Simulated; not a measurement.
# Al2Cu: exchanged sites

The task, for Al2Cu: exchange atoms between two sublattices and find what the disorder costs.

Method: DFT PBE, scalar-relativistic, plane waves, PAW.

2 further runs of the same task are left out: 2 set aside as unsound or not needed. Runs told in other sessions of the task aren't counted.

## Step 1: Starting point

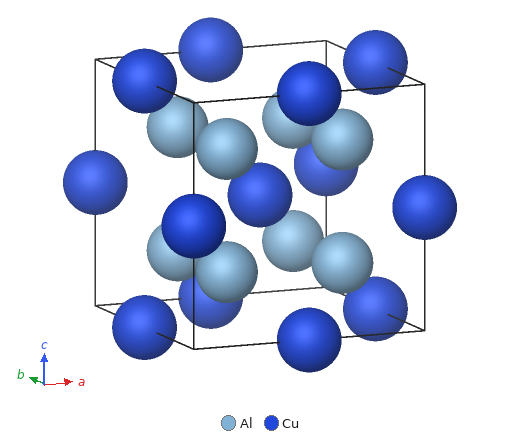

Start, viewed slightly off an axis; aluminium light blue, copper blue. Atoms on the faces are drawn again on the opposite ones. The cell drawn here is the conventional one.

Coordinates:

```cif
data_structure
_symmetry_space_group_name_H-M 'Fm-3m'
_symmetry_Int_Tables_number 225
_cell_length_a 5.7829
_cell_length_b 5.7829
_cell_length_c 5.7829
_cell_angle_alpha 90.000
_cell_angle_beta 90.000
_cell_angle_gamma 90.000
_cell_volume 193.39
loop_
_atom_site_label
_atom_site_type_symbol
_atom_site_symmetry_multiplicity
_atom_site_Wyckoff_symbol
_atom_site_fract_x
_atom_site_fract_y
_atom_site_fract_z
_atom_site_occupancy
Al1 Al 8 c 0.25000 0.25000 0.25000 1
Cu1 Cu 4 b 0.00000 0.00000 0.50000 1
```

It goes back to an entry of the Materials Project, which need not be the stable form.

This cell was relaxed beforehand with the same method: volume 16.12 Å³/atom, gap on the mesh none (metal).

Reference energy of this cell: -7700.7351 eV (3 atoms, 14×14×14 mesh, zero smearing).

## Step 2: Cell: Al and Cu exchanged on 3 pairs of sites drawn at random in a supercell of the crystal

In a supercell of the relaxed crystal with 24 atoms, 3 Al and as many Cu trade places (19 % of the Al sites); all atoms are shaken by 0.02 Å.

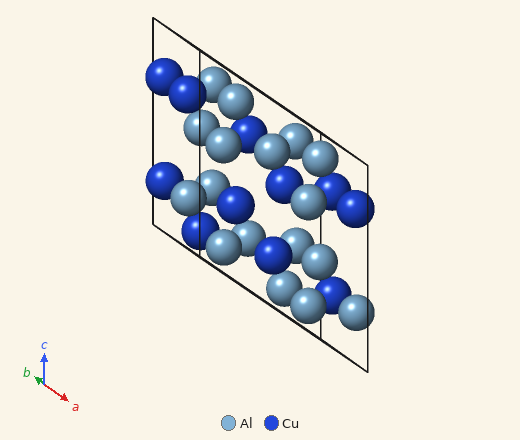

The starting cell, seen slightly off an axis (aluminium light blue, copper blue). One cell is drawn; atoms on the faces stand again on the opposite ones.

## Step 3: Relaxing on a coarse mesh

Cell and atoms move without symmetry, on a coarse mesh with loose thresholds.

File input.yaml:

```yaml
crystal:
  lattice:
    - [-4.0892560448, -4.0892560448, 5.782462642]
    - [-4.0892560448, 4.0892560448, -5.782462642]
    - [4.0892560448, -4.0892560448, -5.782462642]
  atoms:
    - { symbol: Al, position: [0.2475586568, 0.3744717514, 0.1268350693] }
    - { symbol: Al, position: [0.7504757797, 0.3729044174, 0.1229472043] }
    - { symbol: Cu, position: [0.2480206979, 0.8738183437, 0.1252287267] }
    - { symbol: Al, position: [0.7481138129, 0.876836244, 0.1248011234] }
    - { symbol: Al, position: [0.2457960697, 0.3741225272, 0.6203143663] }
    - { symbol: Al, position: [0.7527997557, 0.3749578231, 0.625763237] }
    - { symbol: Al, position: [0.2544964856, 0.872396281, 0.6279332777] }
    - { symbol: Cu, position: [0.7480002169, 0.8726879846, 0.6265398857] }
    - { symbol: Cu, position: [0.2490158818, 0.1281153135, 0.3714396013] }
    - { symbol: Al, position: [0.7495910232, 0.1304534164, 0.3739624618] }
    - { symbol: Al, position: [0.2471016709, 0.6246601362, 0.3742688185] }
    - { symbol: Al, position: [0.7483606006, 0.6232236828, 0.371932046] }
    - { symbol: Al, position: [0.2505507917, 0.1303990752, 0.872207283] }
    - { symbol: Al, position: [0.7530411221, 0.1279126867, 0.8751552176] }
    - { symbol: Al, position: [0.2551458142, 0.6207782012, 0.877593612] }
    - { symbol: Al, position: [0.7412778851, 0.6205483801, 0.8741668515] }
    - { symbol: Cu, position: [0.5086110993, 0.254262475, 0.2517873631] }
    - { symbol: Al, position: [0.0043190515, 0.2579164003, 0.2492789963] }
    - { symbol: Al, position: [0.4956815043, 0.7501372858, 0.2470208702] }
    - { symbol: Cu, position: [0.9993089461, 0.7477697131, 0.2506965343] }
    - { symbol: Al, position: [0.501522634, 0.2562915712, 0.7502419197] }
    - { symbol: Cu, position: [0.9956184757, 0.246081231, 0.7477623512] }
    - { symbol: Cu, position: [0.4993371249, 0.750250029, 0.7518891809] }
    - { symbol: Cu, position: [0.9981809946, 0.7504880422, 0.7520516419] }
  symmetry: { detect: false }
basis:
  ecutwfc: 420
kpoints:
  mp_grid: { grid: [2, 2, 2], shift: [0.5, 0.5, 0.5] }
hamiltonian:
  xc: pbe
scf:
  occupations: { method: gaussian, width: 0.1 }
  lower_state_search: "off"
output:
  forces: true
  stress: true
  eigenvalues: true
relax:
  adjacent_minimum: "off"
  f_tol: 0.04
  max_steps: 50
  cell: { stress_tol: 0.3 }
```

The run is started by

```
dft run input.yaml --threads 4 --pin off --max-ram 9216MiB --backend cpu --events-out ev --progress --plain --runs-dir out
```

The program printed (excerpt; [...] marks lines left out):

```text
Warning: RAYON_NUM_THREADS=4 ignored (pool sized by the plan → 4); use --threads N
[...]
Pseudopotentials: kind: paw
Pseudopotential: Al, paw, valence charge 3, recommended cutoff 420 eV (normal), Al.paw
Pseudopotential: Cu, paw, valence charge 19, recommended cutoff 420 eV (normal), Cu.paw
Functional definition: PBE
[...]
Crystal: 24 atoms, lattice volume = 386.778 Å³
Basis set: ecut = 420 eV, 7631 PW (Γ), exchange–correlation on 120×120×120 points (8 copies of the dense FFT grid, shifted against one another)
Bands: 124, of which v1, the nominal top of the filled ones, is band 100 counted from 1 (99 counted from 0)
Symmetry: 1 space group operations
k-points: 4 of 8 (time reversal used)
[...]
relax step  13: F+E_penalty+E_count = -61602.91740583 eV  Δ(F+E_penalty+E_count) = -2.919e-2 eV  max|allowed force component| = 1.325e-2 eV/Å  Δτ_max = 0.0000 Å  P = +0.085 GPa  Ω = 397.618 Å³  stress off target by 3.63e-1 GPa  SCF on the basis re-selected at this cell (its energy is not [...]
relax step  14: F+E_penalty+E_count = -61602.91868685 eV  Δ(F+E_penalty+E_count) = -1.281e-3 eV  max|allowed force component| = 6.745e-3 eV/Å  Δτ_max = 0.0090 Å  P = +0.007 GPa  Ω = 397.835 Å³  energy of the carried Pulay correction = -1.025e-4 eV  (6 SCF iters, dr2 threshold 3.30e-7 eV, accepted)
[...]
SCF iter   1: F=—  HF=-61602.918512 eV  |F-HF|=—  |Δ(HF+E_count)|=         —  Δρ=8.58e-5  dr2=7.23e-7  ethr=5.76e-7  ⟨swp⟩=3.0  Hψ=3404  notcnv=0
[...]
```

(Part 1 of 4 ends here.)

Run times: 6 timed runs behind this (inputs of 3 to 24 atoms) needed 8.6 s to 6.4 min of wall time each (median 3.8 min), on 4 threads of Arm Neoverse V1 or Intel Xeon at 2.5 GHz (Skylake/Cascade Lake). Of these: PBE cell relaxation (3 runs, 3 to 24 atoms), 46 s to 6.4 min each; PBE single point (2 runs, 24 atoms), 4.5 to 4.6 min each. The times give a sense of scale, and aren't a controlled comparison. The hosts were shared, so the times are rough. The program was a development build.
